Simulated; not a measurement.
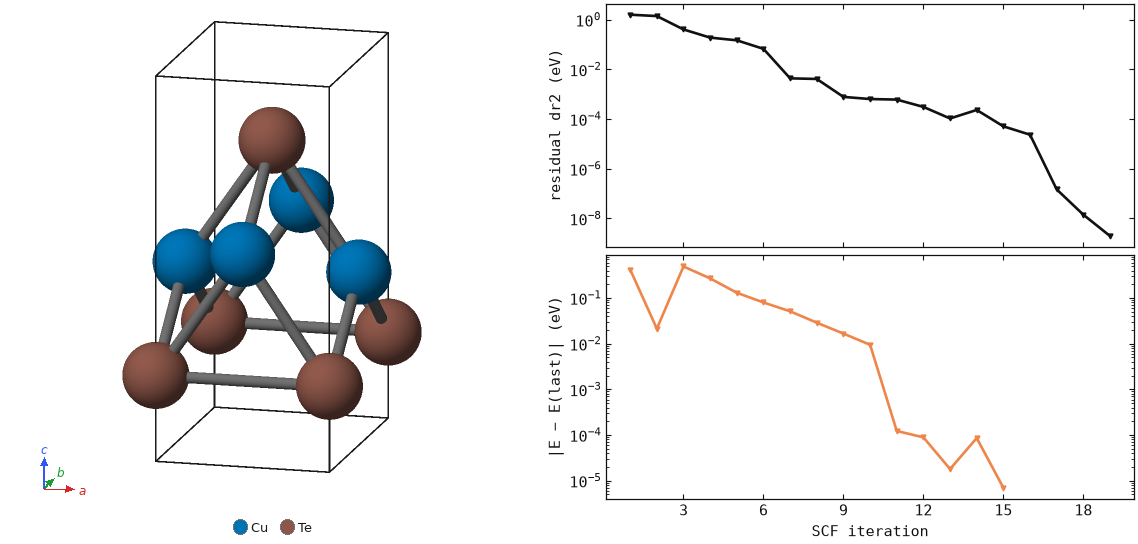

Beside the plot: the structure in its conventional cell.

The plot shows the SCF iterations of a calculation: density residual dr2, distance of the Harris–Foulkes energy from its last value. Energy differences below 3 × 10⁻⁶ eV aren't drawn. dr2 is the charge part; the magnetisation has a residual of its own.

CuTe (4 atoms in the cell), run with an electronic-structure code.

```
crystal:
  lattice:
    - [3.1, 0.0, 0.0]
    - [0.0, 4.02, 0.0]
    - [0.0, 0.0, 6.86]
  atoms:
    - { symbol: Cu, position: [0.0, 0.5, 0.449], spin: 2.0 }
    - { symbol: Cu, position: [0.5, 0.0, 0.551], spin: 1.0 }
    - { symbol: Te, position: [0.0, 0.0, 0.223], spin: 2.0 }
    - { symbol: Te, position: [0.5, 0.5, 0.777], spin: 1.0 }
kpoints:
  mp_grid: { grid: [11, 8, 5] }
  band_path:
    path:
      - [0.0, 0.0, 0.0]
      - [0.5, 0.0, 0.0]
      - [0.5, 0.5, 0.0]
      - [0.0, 0.5, 0.0]
      - [0.0, 0.0, 0.0]
      - [0.0, 0.0, 0.5]
      - [0.5, 0.0, 0.5]
      - [0.5, 0.5, 0.5]
      - [0.0, 0.5, 0.5]
    npoints: 14
scf:
  occupations: { method: fermi_dirac, width: 0.05 }
hamiltonian:
  xc: rpbe
  pseudopotentials: { kind: all_electron, lapw: { basis_error: 0.001 } }
output:
  forces: true
  stress: true
  eigenvalues: true
  populations: true
magnetization:
  spin_polarized: true
```

Run as:
```bash
dft run input.yaml --threads 1 --pin off --max-ram 4096MiB --backend cpu --events-out ev --progress --plain --runs-dir out
```

Question: Was self-consistency reached?

Answer: It was still iterating, at step 19, when the time limit ended it. The residual is still falling at the last step (down to 2 × 10⁻⁹). The program keeps the magnetisation out of the quasi-Newton mixer until iteration 9 and then restarts the mixer with it. From the first spectrum the program read the system as a metal and chose the Kerker preconditioner.

The run behind this (4 atoms in its input) was stopped at its time limit after 16 min of wall time on one thread of Arm Neoverse V2, with a peak memory of 1.3 GiB. The host was shared, so the time is rough. The program was a development build.
